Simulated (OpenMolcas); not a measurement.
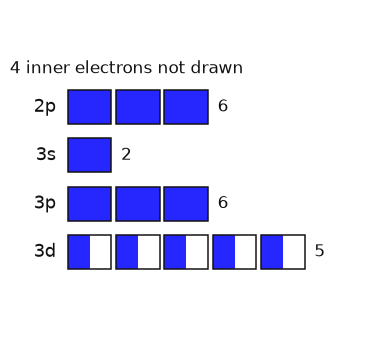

The outer shells of the leading configuration of the lowest level: a box for each of the 2l + 1 orbitals, shaded by the share of the shell that is filled, with the electron count at the right.

## Run report: Co⁴⁺, multiconfigurational calculation (part 1 of 2)

System: Co⁴⁺, among 5 point charges of −2.6 e at 1.79 Å, trigonal bipyramid (D3h), axial distortion 0.88, whose field is part of the energies.
Method: state-averaged CASSCF, active space 5 electrons in the shell 3d, basis ANO-RCC-VTZP, DKH2 scalar Hamiltonian, spin-orbit coupling by RASSI with atomic mean-field integrals (OpenMolcas).

## Input file
```
&GATEWAY
Coord
1

Co 0.0 0.0 0.0
Basis=ANO-RCC-VTZP
Group=NoSym
NoMove
AngMom=0.0 0.0 0.0
AMFI
XField
5 Angstrom 0
1.790000 0.000000 0.000000 -2.600000
-0.895000 1.550185 0.000000 -2.600000
-0.895000 -1.550185 0.000000 -2.600000
0.000000 0.000000 1.575200 -2.600000
0.000000 0.000000 -1.575200 -2.600000
&SEWARD
&RASSCF
FileOrb=start.orb
Symmetry=1
Spin=6
nActEl=5 0 0
Inactive=9
Ras2=5
CIRoot=1 1 1
SDav=1
CIMx=300
Iter=120 100
PrWF=0.3
OrbListing=Nothing
MaxOrb=0
SupSym
1
15 10 11 12 13 14 27 28 29 30 31 32 33 34 35 36
>>> COPY $Project.JobIph JOB001
&RASSCF
FileOrb=start.orb
Symmetry=1
Spin=4
nActEl=5 0 0
Inactive=9
Ras2=5
CIRoot=24 24 1
SDav=24
CIMx=300
Iter=120 100
PrWF=0.3
OrbListing=Nothing
MaxOrb=0
SupSym
1
15 10 11 12 13 14 27 28 29 30 31 32 33 34 35 36
>>> COPY $Project.JobIph JOB002
&RASSCF
FileOrb=start.orb
Symmetry=1
Spin=2
nActEl=5 0 0
Inactive=9
Ras2=5
CIRoot=75 75 1
SDav=75
CIMx=300
Iter=120 100
PrWF=0.3
OrbListing=Nothing
MaxOrb=0
SupSym
1
15 10 11 12 13 14 27 28 29 30 31 32 33 34 35 36
>>> COPY $Project.JobIph JOB003
&RASSI
NrOfJobIphs=3 1 24 75
1
1 2 3 4 5 6 7 8 9 10 11 12 13 14 15 16 17 18 19 20 21 22 23 24
1 2 3 4 5 6 7 8 9 10 11 12 13 14 15 16 17 18 19 20 21 22 23 24 25 26 27
28 29 30 31 32 33 34 35 36 37 38 39 40 41 42 43 44 45 46 47 48 49 50 51
52 53 54 55 56 57 58 59 60 61 62 63 64 65 66 67 68 69 70 71 72 73 74 75
IphNames
JOB001
JOB002
JOB003
EJob
SpinOrbit
DIPRint=1.0
SOCoupling=1000.0
Subsets=2
Property=9
'ANGMOM' 1 'ANGMOM' 2 'ANGMOM' 3 'MLTPL  1' 1 'MLTPL  1' 2 'MLTPL  1' 3
'AMFI' 1 'AMFI' 2 'AMFI' 3
SOProperty=3
'ANGMOM' 1 'ANGMOM' 2 'ANGMOM' 3
```

The file start.orb holds starting orbitals from an earlier step. A driver script formed the levels outside the program, from RASSI's spin-orbit matrix and the active-space energies, averaged over the components of each term or state.

Run as:
```bash
OMP_NUM_THREADS=1 MOLCAS_MEM=1689 MOLCAS_PROJECT=a pymolcas a.inp > a.log  # once for each step of the input, in one work folder
```

## Output (extracts)
```
--- SEWARD ---
Basis set label: CO.ANO-RCC...6S5P3D2F1G.

      Electronic valence basis set:
      ------------------
      Associated Effective Charge  27.000000 au
      Associated Actual Charge     27.000000 au
      Nuclear Model: Point charge

      Shell  nPrim  nBasis  Cartesian Spherical Contaminant
         s      21       6        X
         p      15       5        X
         d      10       3                 X
         f       6       2                 X
         g       4       1                 X
                  Relativistic Douglas-Kroll-Hess integrals:
                    - DKH order of Hamiltonian: 2
                    - DKH order of Properties : 0
                  Atomic mean-field integrals
--- RASSCF ---
Wave function specifications:
      -----------------------------

      Number of closed shell electrons          18
      Number of electrons in active shells       5
      Max number of holes in RAS1 space          0
      Max nr of electrons in RAS3 space          0
      Number of inactive orbitals                9
      Number of active orbitals                  5
      Number of secondary orbitals              45
      Spin quantum number                      2.5
      State symmetry                             1
Orbital specifications:
      -----------------------

      Symmetry species                           1
                                                 a
      Frozen orbitals                            0
      Inactive orbitals                          9
      Active orbitals                            5
      RAS1 orbitals                              0
      RAS2 orbitals                              5
      RAS3 orbitals                              0
      Secondary orbitals                        45
      Deleted orbitals                           0
      Number of basis functions                 59
      Number of CSFs                             1
      Number of root(s) required                 1
      Iter CI   SX   CI       RASSCF       Energy    max ROT     max BLB   max BLB  Level Ln srch  Step   QN
          iter iter root      energy       change     param      element    value   shift minimum  type update
 Nr of preliminary CI iterations:   1
      Total energies have been shifted. Add                -1000.00 au
        1   1   10    1  -403.51031257    0.00E+00  -2.35E-01*   9  23 1 -7.60E-01*  0.00   0.00    SX    NO
        2   1   13    1  -404.21885140   -7.09E-01*  3.35E-02    7  21 1  3.46E-01*  0.29   0.00    SX    NO
        3   1   12    1  -404.25467334   -3.58E-02* -2.38E-02    9  23 1 -5.85E-02*  0.15   0.00    SX    NO
        4   1   12    1  -404.25836572   -3.69E-03*  1.75E-02    7  21 1  3.98E-02*  0.21   0.00    SX    NO
        5   1   12    1  -404.25916551   -8.00E-04* -8.86E-03    9  23 1 -1.56E-02*  0.18   0.67    QN   YES
        6   1   10    1  -404.25941958   -2.54E-04* -2.01E-03    9  23 1 -1.13E-03*  0.19   0.98    QN   YES
        7   1   10    1  -404.25942164   -2.06E-06* -8.35E-04    8  22 1  1.17E-03*  0.19   0.58    LS   YES
        8   1    9    1  -404.25942379   -2.15E-06* -1.32E-04    7  21 1  2.42E-04*  0.19   1.00    QN   YES
        9   1    7    1  -404.25942382   -2.95E-08* -6.96E-05   11  33 1  3.28E-05   0.19   0.74    QN   YES
       10   1    6    1  -404.25942383   -7.88E-09   1.40E-05    7  21 1 -2.01E-05   0.19   0.86    QN   YES
      Convergence after 10 iterations
       11   1    6    1  -404.25942383   -3.97E-10   1.40E-05    7  21 1  2.57E-06   0.19   0.86    QN   YES
      Natural orbitals and occupation numbers for root  1
      sym 1:   1.000000   1.000000   1.000000   1.000000   1.000000
::    RASSCF root number  1 Total energy:  -1404.25942383
--- RASSCF ---
Wave function specifications:
      -----------------------------

      Number of closed shell electrons          18
      Number of electrons in active shells       5
      Max number of holes in RAS1 space          0
      Max nr of electrons in RAS3 space          0
      Number of inactive orbitals                9
      Number of active orbitals                  5
      Number of secondary orbitals              45
      Spin quantum number                      1.5
      State symmetry                             1
Orbital specifications:
      -----------------------

      Symmetry species                           1
                                                 a
      Frozen orbitals                            0
      Inactive orbitals                          9
      Active orbitals                            5
      RAS1 orbitals                              0
      RAS2 orbitals                              5
      RAS3 orbitals                              0
      Secondary orbitals                        45
      Deleted orbitals                           0
      Number of basis functions                 59
      Number of CSFs                            24
      Number of root(s) required                24
      Iter CI   SX   CI       RASSCF       Energy    max ROT     max BLB   max BLB  Level Ln srch  Step   QN
          iter iter root      energy       change     param      element    value   shift minimum  type update
 Nr of preliminary CI iterations:   1
      Total energies have been shifted. Add                -1000.00 au
        1   1    8    0  -404.01340439    0.00E+00   1.36E-02   10  27 1 -2.59E-02*  0.17   0.00    SX    NO
        2   1   11    0  -404.01474823   -1.34E-03*  4.21E-03    7  21 1 -2.11E-02*  0.14   0.00    SX    NO
        3   1   10    0  -404.01490093   -1.53E-04* -2.81E-03    9  23 1  6.64E-03*  0.16   0.00    SX    NO
        4   1   10    0  -404.01493265   -3.17E-05*  1.56E-03    8  22 1 -3.67E-03*  0.15   0.00    SX    NO
        5   1   10    0  -404.01493987   -7.22E-06*  8.22E-04    8  22 1  1.67E-03*  0.15   0.66    QN   YES
        6   1    8    0  -404.01494261   -2.74E-06*  2.24E-04   11  33 1  8.20E-05   0.15   0.98    QN   YES
        7   1    8    0  -404.01494262   -1.35E-08* -8.98E-05    7  21 1 -7.53E-05   0.15   0.60    LS   YES
        8   1    6    0  -404.01494263   -1.10E-08*  8.81E-06    7  21 1 -1.64E-05   0.15   1.00    QN   YES
        9   1    4    0  -404.01494263   -1.52E-10   3.30E-06   12  34 1  1.37E-06   0.15   0.95    QN   YES
      Convergence after  9 iterations
       10   1    4    0  -404.01494263   -4.09E-12   3.30E-06    9  23 1  4.75E-07   0.15   0.95    QN   YES
      Natural orbitals and occupation numbers for root  1
      sym 1:   1.029994   1.837262   0.159263   0.970006   1.003475
      Natural orbitals and occupation numbers for root  2
      sym 1:   1.029994   1.837262   0.159263   0.970006   1.003475
      Natural orbitals and occupation numbers for root  3
      sym 1:   1.000000   1.000000   0.467222   1.000000   1.532778
::    RASSCF root number  1 Total energy:  -1404.08441141
::    RASSCF root number  2 Total energy:  -1404.08441141
::    RASSCF root number  3 Total energy:  -1404.08190693
::    RASSCF root number  4 Total energy:  -1404.08190692
::    RASSCF root number  5 Total energy:  -1404.07181122
::    RASSCF root number  6 Total energy:  -1404.07181122
::    RASSCF root number  7 Total energy:  -1404.06712868
::    RASSCF root number  8 Total energy:  -1404.06712868
::    RASSCF root number  9 Total energy:  -1404.06527700
::    RASSCF root number 10 Total energy:  -1404.04770710
::    RASSCF root number 11 Total energy:  -1404.04770709
::    RASSCF root number 12 Total energy:  -1404.03760248
::    RASSCF root number 13 Total energy:  -1404.03540088
::    RASSCF root number 14 Total energy:  -1404.03540088
::    RASSCF root number 15 Total energy:  -1404.01912077
::    RASSCF root number 16 Total energy:  -1403.99727840
::    RASSCF root number 17 Total energy:  -1403.99727840
::    RASSCF root number 18 Total energy:  -1403.93860542
::    RASSCF root number 19 Total energy:  -1403.93404602
::    RASSCF root number 20 Total energy:  -1403.93404602
::    RASSCF root number 21 Total energy:  -1403.92840845
::    RASSCF root number 22 Total energy:  -1403.92840845
::    RASSCF root number 23 Total energy:  -1403.90090966
::    RASSCF root number 24 Total energy:  -1403.90090965
--- RASSCF ---
Wave function specifications:
      -----------------------------

      Number of closed shell electrons          18
      Number of electrons in active shells       5
      Max number of holes in RAS1 space          0
      Max nr of electrons in RAS3 space          0
      Number of inactive orbitals                9
      Number of active orbitals                  5
      Number of secondary orbitals              45
      Spin quantum number                      0.5
      State symmetry                             1
Orbital specifications:
      -----------------------

      Symmetry species                           1
                                                 a
      Frozen orbitals                            0
      Inactive orbitals                          9
      Active orbitals                            5
      RAS1 orbitals                              0
      RAS2 orbitals                              5
      RAS3 orbitals                              0
      Secondary orbitals                        45
      Deleted orbitals                           0
      Number of basis functions                 59
      Number of CSFs                            75
      Number of root(s) required                75
      Iter CI   SX   CI       RASSCF       Energy    max ROT     max BLB   max BLB  Level Ln srch  Step   QN
          iter iter root      energy       change     param      element    value   shift minimum  type update
 Nr of preliminary CI iterations:   1
      Total energies have been shifted. Add                -1000.00 au
        1   1    8    0  -403.86917908    0.00E+00   7.62E-03   12  29 1 -1.55E-02*  0.14   0.00    SX    NO
        2   1   11    0  -403.86965973   -4.81E-04* -2.17E-03    7  21 1 -1.30E-02*  0.12   0.00    SX    NO
        3   1   10    0  -403.86971857   -5.88E-05* -1.29E-03    9  23 1  4.34E-03*  0.13   0.00    SX    NO
        4   1   10    0  -403.86973166   -1.31E-05* -6.91E-04    7  21 1 -2.43E-03*  0.13   0.00    SX    NO
        5   1   10    0  -403.86973481   -3.15E-06*  2.66E-04    8  22 1  1.14E-03*  0.13   0.66    QN   YES
        6   1    7    0  -403.86973592   -1.11E-06*  5.69E-05   11  33 1  1.85E-05   0.13   1.00    QN   YES
        7   1    6    0  -403.86973592   -1.56E-09   2.16E-05    7  21 1 -1.62E-05   0.13   0.61    QN   YES
      Convergence after  7 iterations
        8   1    6    0  -403.86973592   -1.02E-09   2.16E-05    8  22 1 -3.99E-07   0.13   0.61    QN   YES
      Natural orbitals and occupation numbers for root  1
      sym 1:   1.392574   1.392574   0.214852   1.000000   1.000000
      Natural orbitals and occupation numbers for root  2
      sym 1:   1.392574   1.392574   0.214852   1.000000   1.000000
      Natural orbitals and occupation numbers for root  3
      sym 1:   0.910460   1.290203   0.441416   1.290203   1.067718
::    RASSCF root number  1 Total energy:  -1404.00324394
::    RASSCF root number  2 Total energy:  -1404.00324394
::    RASSCF root number  3 Total energy:  -1403.99645006
::    RASSCF root number  4 Total energy:  -1403.99645006
::    RASSCF root number  5 Total energy:  -1403.99463809
::    RASSCF root number  6 Total energy:  -1403.99463809
::    RASSCF root number  7 Total energy:  -1403.99359292
::    RASSCF root number  8 Total energy:  -1403.99359292
::    RASSCF root number  9 Total energy:  -1403.99308633
::    RASSCF root number 10 Total energy:  -1403.99308633
::    RASSCF root number 11 Total energy:  -1403.99151226
::    RASSCF root number 12 Total energy:  -1403.98526136
::    RASSCF root number 13 Total energy:  -1403.98526136
::    RASSCF root number 14 Total energy:  -1403.97616728
::    RASSCF root number 15 Total energy:  -1403.97616728
::    RASSCF root number 16 Total energy:  -1403.96571725
::    RASSCF root number 17 Total energy:  -1403.96571725
::    RASSCF root number 18 Total energy:  -1403.96153129
::    RASSCF root number 19 Total energy:  -1403.95367992
::    RASSCF root number 20 Total energy:  -1403.95237227
::    RASSCF root number 21 Total energy:  -1403.95237227
::    RASSCF root number 22 Total energy:  -1403.95147786
::    RASSCF root number 23 Total energy:  -1403.95147786
::    RASSCF root number 24 Total energy:  -1403.94468230
::    RASSCF root number 25 Total energy:  -1403.94468230
::    RASSCF root number 26 Total energy:  -1403.94314723
::    RASSCF root number 27 Total energy:  -1403.94314722
::    RASSCF root number 28 Total energy:  -1403.94225409
::    RASSCF root number 29 Total energy:  -1403.94225409
::    RASSCF root number 30 Total energy:  -1403.93131319
```

(Continued in part 2.) Outcome of the run: converged.

Timing: the OpenMolcas run behind this took 31 s (wall time) on one thread (processor not recorded).
